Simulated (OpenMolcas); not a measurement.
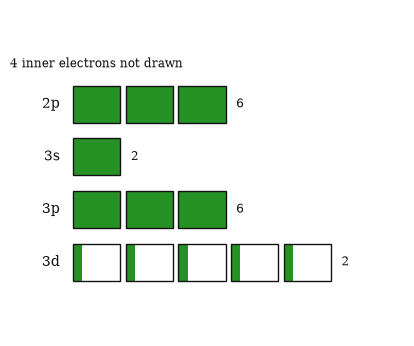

Fig. 1: The outer shells of the leading configuration of the lowest level: a box for each of the 2l + 1 orbitals, shaded by the share of the shell that is filled, with the electron count at the right.

**V³⁺: multiconfigurational calculation**

V³⁺, among 6 point charges of −2 e at 2.2 Å, octahedron (Oh), whose field is part of the energies. Computed at this level: state-averaged SS-CASPT2, IPEA shift 0.25, imaginary shift 0.1 hartree, closed shells 3s 3p correlated, active space 2 electrons in the shell 3d, basis ANO-RCC-VDZP, DKH2 scalar Hamiltonian, spin-orbit coupling by RASSI with atomic mean-field integrals (OpenMolcas).

## Log (extracts)
```
--- CASPT2 ---
Orbital specifications:
      -----------------------

      Symmetry species                           1   2
                                                ag  au
      Frozen orbitals                            2   3
      Inactive orbitals                          1   3
      Active orbitals                            5   0
      Secondary orbitals                         7  13
      Deleted orbitals                           0   0
      Number of basis functions                 15  19
Type of calculation                        SS-CASPT2
      Fock operator                              state-specific
      IPEA shift                                 0.25
      Real shift                                 0.00
      Imaginary shift                            0.10
      The input orbitals will be transformed to quasi-canonical
Reference energy:        -955.0498103520
      E2 (Non-variational):      -0.2109318273
      Shift correction:          -0.0000854517
      E2 (Variational):          -0.2110172790
      Total energy:            -955.2608276310
      Residual norm:              0.0000003334
      Reference weight:           0.96183
      Contributions to the CASPT2 correlation energy
      Active & Virtual Only:         -0.0038303696
      One Inactive Excited:          -0.0717694402
      Two Inactive Excited:          -0.1353320174
Reference energy:        -955.0498103520
      E2 (Non-variational):      -0.2097889179
      Shift correction:          -0.0000821565
      E2 (Variational):          -0.2098710744
      Total energy:            -955.2596814264
      Residual norm:              0.0000003099
      Reference weight:           0.96237
      Contributions to the CASPT2 correlation energy
      Active & Virtual Only:         -0.0036978485
      One Inactive Excited:          -0.0710932232
      Two Inactive Excited:          -0.1349978462
::    CASPT2 Root  1     Total energy:   -955.26082763
::    CASPT2 Root  2     Total energy:   -955.25968143
::    CASPT2 Root  3     Total energy:   -955.25967681
::    CASPT2 Root  4     Total energy:   -955.24517031
::    CASPT2 Root  5     Total energy:   -955.24474065
::    CASPT2 Root  6     Total energy:   -955.24472010
::    CASPT2 Root  7     Total energy:   -955.22635540
::    CASPT2 Root  8     Total energy:   -955.18603634
::    CASPT2 Root  9     Total energy:   -955.18603315
::    CASPT2 Root 10     Total energy:   -955.18602828
--- CASPT2 ---
Orbital specifications:
      -----------------------

      Symmetry species                           1   2
                                                ag  au
      Frozen orbitals                            2   3
      Inactive orbitals                          1   3
      Active orbitals                            5   0
      Secondary orbitals                         7  13
      Deleted orbitals                           0   0
      Number of basis functions                 15  19
Type of calculation                        SS-CASPT2
      Fock operator                              state-specific
      IPEA shift                                 0.25
      Real shift                                 0.00
      Imaginary shift                            0.10
      The input orbitals will be transformed to quasi-canonical
Reference energy:        -954.9837790287
      E2 (Non-variational):      -0.2228190962
      Shift correction:          -0.0001140694
      E2 (Variational):          -0.2229331656
      Total energy:            -955.2067121943
      Residual norm:              0.0000003874
      Reference weight:           0.95757
      Contributions to the CASPT2 correlation energy
      Active & Virtual Only:         -0.0088657366
      One Inactive Excited:          -0.0717566834
      Two Inactive Excited:          -0.1421966762
Reference energy:        -954.9837790287
      E2 (Non-variational):      -0.2228471493
      Shift correction:          -0.0001141378
      E2 (Variational):          -0.2229612871
      Total energy:            -955.2067403159
      Residual norm:              0.0000003864
      Reference weight:           0.95756
      Contributions to the CASPT2 correlation energy
      Active & Virtual Only:         -0.0088660471
      One Inactive Excited:          -0.0717570545
      Two Inactive Excited:          -0.1422240477
::    CASPT2 Root  1     Total energy:   -955.20671219
::    CASPT2 Root  2     Total energy:   -955.20674032
::    CASPT2 Root  3     Total energy:   -955.20704662
::    CASPT2 Root  4     Total energy:   -955.20096716
::    CASPT2 Root  5     Total energy:   -955.20101966
::    CASPT2 Root  6     Total energy:   -955.16827343
::    CASPT2 Root  7     Total energy:   -955.16825886
::    CASPT2 Root  8     Total energy:   -955.16799756
::    CASPT2 Root  9     Total energy:   -955.15618480
::    CASPT2 Root 10     Total energy:   -955.15613652
::    CASPT2 Root 11     Total energy:   -955.15585871
::    CASPT2 Root 12     Total energy:   -955.15991547
::    CASPT2 Root 13     Total energy:   -955.15127815
::    CASPT2 Root 14     Total energy:   -955.15140444
::    CASPT2 Root 15     Total energy:   -955.04367692
```

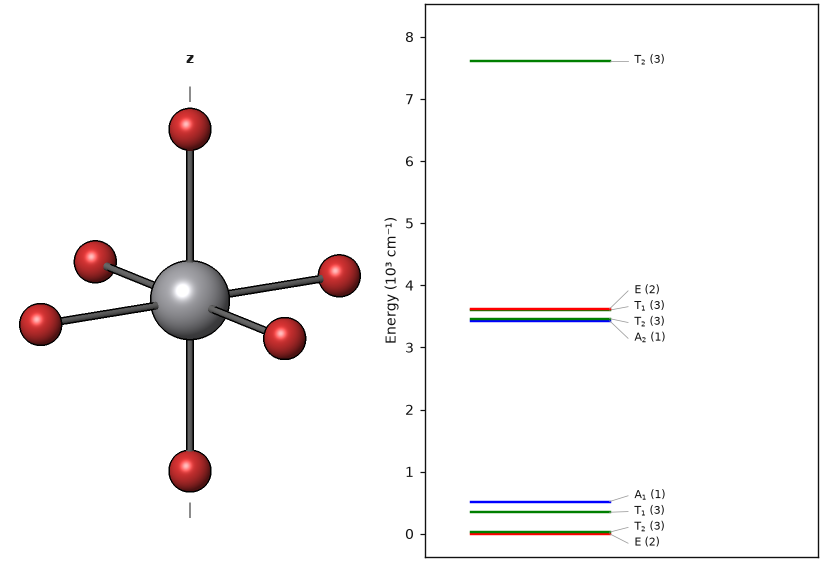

Fig. 2: V³⁺ (3d²) among 6 point charges of −2 e at 2.2 Å, arranged as: octahedron (Oh), with its levels. Labels give the representation in O, Td, D4 or D3 as the site allows (double group for half-integer spin) where it could be assigned and, in brackets, the degeneracy; spin-free states, where drawn, share the zero of the spin-orbit levels. The ground level is E, doubly degenerate, 100 % from states of spin multiplicity 3. Its principal g values are all close to zero. The next level lies at 26 cm⁻¹ (T₂).

## Input file
```
&GATEWAY
Coord
1

V 0.0 0.0 0.0
Basis=ANO-RCC-VDZP
Group=XYZ
NoMove
AngMom=0.0 0.0 0.0
AMFI
XField
3 Angstrom 0
2.200000 0.000000 0.000000 -2.000000
0.000000 2.200000 0.000000 -2.000000
0.000000 0.000000 2.200000 -2.000000
&SEWARD
&RASSCF
FileOrb=start.orb
Symmetry=1
Spin=3
nActEl=2 0 0
Inactive=3 6
Ras2=5 0
CIRoot=10 10 1
SDav=10
CIMx=300
Iter=120 100
PrWF=0.3
OrbListing=Nothing
MaxOrb=0
>>> COPY $Project.JobIph JOB001
&RASSCF
FileOrb=start.orb
Symmetry=1
Spin=1
nActEl=2 0 0
Inactive=3 6
Ras2=5 0
CIRoot=15 15 1
SDav=15
CIMx=300
Iter=120 100
PrWF=0.3
OrbListing=Nothing
MaxOrb=0
>>> COPY $Project.JobIph JOB002
&RASSI
NrOfJobIphs=2 10 15
1 2 3 4 5 6 7 8 9 10
1 2 3 4 5 6 7 8 9 10 11 12 13 14 15
IphNames
JOB001
JOB002
EJob
SpinOrbit
DIPRint=1.0
SOCoupling=1000.0
Subsets=2
Property=9
'ANGMOM' 1 'ANGMOM' 2 'ANGMOM' 3 'MLTPL  1' 1 'MLTPL  1' 2 'MLTPL  1' 3
'AMFI' 1 'AMFI' 2 'AMFI' 3
SOProperty=3
'ANGMOM' 1 'ANGMOM' 2 'ANGMOM' 3
>>> COPY JOB001 $Project.JobIph
&CASPT2
Multistate=10 1 2 3 4 5 6 7 8 9 10
NoMult
Frozen=2 3
IPEA=0.25
Imaginary=0.1
MaxIter=60
WThr=0.0 0.3 0.05
PrWF=0.5
NoMix
>>> COPY JOB002 $Project.JobIph
&CASPT2
Multistate=15 1 2 3 4 5 6 7 8 9 10 11 12 13 14 15
NoMult
Frozen=2 3
IPEA=0.25
Imaginary=0.1
MaxIter=60
WThr=0.0 0.3 0.05
PrWF=0.5
NoMix
```

The file start.orb holds starting orbitals from an earlier step. A driver script formed the levels outside the program, from RASSI's spin-orbit matrix and the CASPT2 energies (for multi-state variants, the effective Hamiltonian), averaged over the components of each term or state. The log and the time are those of the CASPT2 step.

Launched with:
```bash
OMP_NUM_THREADS=1 MOLCAS_MEM=1689 MOLCAS_PROJECT=a pymolcas a.inp > a.log  # once for each step of the input, in one work folder
```

## Results in brief

- outcome: converged; degenerate states are split by up to 253 cm⁻¹
- energy of the lowest spin-free term: −955.26006 hartree
- energy of the lowest spin-orbit level: −955.26098 hartree
- CASPT2 correlation energy: −0.2103 hartree
- largest spread among components of a term: 252.6 cm⁻¹
- lowest reference weight: 0.948
- hardware: 1 thread of Arm Neoverse V1, 24 GiB of memory available, shared host
- wall time: 1.8 s

## Notes

The components of ³T1, which symmetry makes degenerate, are split by 253 cm⁻¹ in CASPT2, and those of 4 more by over 50 cm⁻¹. This is an artefact; the levels of such states rest on averages and are uncertain by about as much. Caveats: point charges lack covalency, field too small at true ligand charges.
